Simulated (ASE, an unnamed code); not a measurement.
## ThSb (Fm-3m) (64 atoms): a reference run and its variants

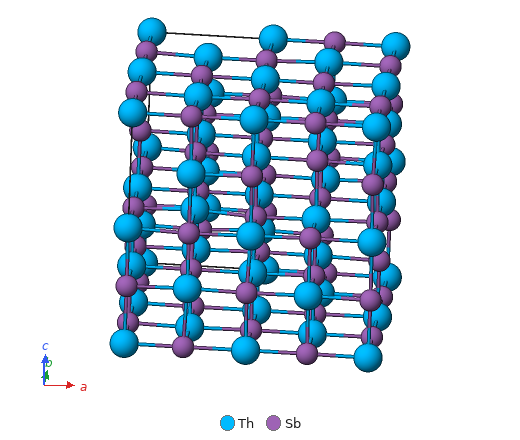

The cell (thorium blue, antimony purple). Some periodic images of atoms are drawn too.

The cell holds 64 atoms: 32 Th and 32 Sb. Its edges and angles: a = 12.636 Å, b = 12.636 Å, c = 12.636 Å, α = 90.0°, β = 90.0°, γ = 90.0°. It derives from ThSb (Fm-3m), repeated 2×2×2. ThSb, space group Fm-3m, structure from the Crystallography Open Database, 2 x 2 x 2 conventional cells; every coordinate displaced by a Gaussian of 0.04 Å.

Geometry: as built.

Reference run: Kohn-Sham DFT, PBE, norm-conserving pseudopotentials, plane waves (unnamed code), cutoff 1088.46 eV, Γ point, fermi-dirac smearing of 0.05 eV.

| Property | Result |
| --- | --- |
| r.m.s. force component | 0.3536 eV/Å |
| pressure | 2.544 GPa |
| SCF cycles | 16 |
| time | 9.5 min on 4 threads of Arm Neoverse V2, shared host |

**Question.** The same geometry is run again with each of these changes. How far do the results move, and how long does each run take?
- cutoff 652 eV
- cutoff 870 eV
- dispersion D3(BJ)
- cutoff 1360 eV

Each row is set against the plane-wave reference (Kohn-Sham DFT, PBE, norm-conserving pseudopotentials, plane waves; r.m.s. force component 0.354 eV/Å). Energies are set beside the reference only for runs with its functional, potentials and electron count. The program adds a Pulay correction for the finite basis to its stress, so pressure follows the cutoff otherwise than in a code without one. Times are for 4 threads of Arm Neoverse V2, shared host. The reference's time includes the DOS and grids, which some other runs skip.

| run | Δ force, r.m.s. (meV/Å) | share of r.m.s. force (%) | Δ energy (meV/atom) | Δ pressure (GPa) | cycles | time | host memory (GiB) |
| --- | --- | --- | --- | --- | --- | --- | --- |
| reference | - | - | - | - | 16 | 9.5 min | 11 |
| cutoff 652 eV | 12.8 | 3.61 | 3090 | -0.141 | 12 | 2.2 min | 5.5 |
| cutoff 870 eV | 0.217 | 0.0613 | 99.5 | -0.0112 | 16 | 4.1 min | 8.1 |
| dispersion D3(BJ) | 0.856 | 0.242 | - | -2.60 | 16 | 5.6 min | 11 |
| cutoff 1360 eV | 0.029 | 0.0081 | -0.640 | -1.0e-4 | 16 | 22 min | 13 |

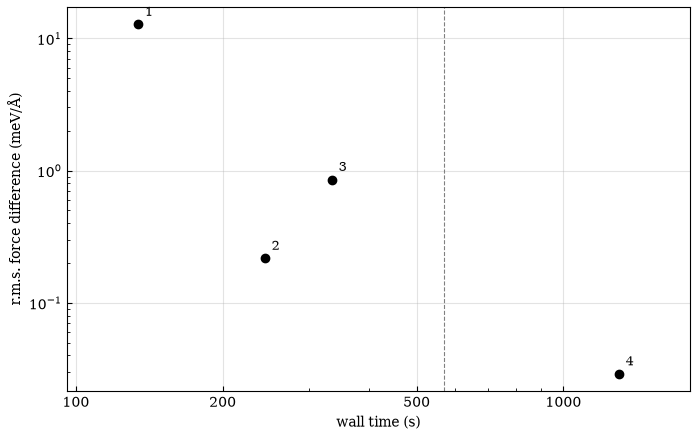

Force difference from the reference against wall time; the dashed line marks the reference's time. Points: 1 cutoff 652 eV; 2 cutoff 870 eV; 3 dispersion D3(BJ); 4 cutoff 1360 eV.

The change to dispersion D3(BJ) moves the forces by 0.86 meV/Å r.m.s. (0.24 %). Among numerical settings the force difference runs from 0.029 meV/Å (cutoff 1360 eV) to 13 meV/Å (cutoff 652 eV). 

[Hosts, paths, dates, database ids (printed as entryN), source tags and the programs' standing remarks are cut or masked in the printed files.]
